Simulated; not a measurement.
# RbBr: vibrational heat capacity

RbBr (space group Pm3̄m, No. 221); a = 3.968 Å. The phonons behind the curve were computed with LDA from force constants that density-functional perturbation theory gave on 4 × 4 × 4 wavevectors (a plane-wave cutoff of 420 eV and 8 × 8 × 8 k-points), at the computed lattice constants.

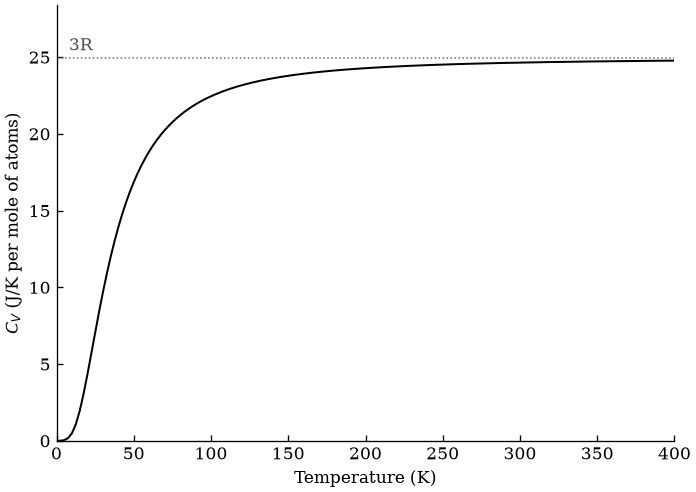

At 300 K the heat capacity is 24.6 J/K per mole of atoms, 99 % of the classical 3R = 24.9. It passes half of the classical value at 36 K. The highest phonon frequency is 130 cm⁻¹, which corresponds to 187 K: far below that temperature the stiffest modes are hardly excited. The calculation is harmonic and at constant volume, so a measured heat capacity at constant pressure lies somewhat higher at high temperature.

RbBr normally takes another structure (Fm3̄m).

Run time: 91 s on 4 threads of Arm Neoverse V1, shared host (DFPT phonons, LDA, RbBr, 2 atoms, k-mesh 8×8×8, cutoff 420 eV, q-mesh 4×4×4).
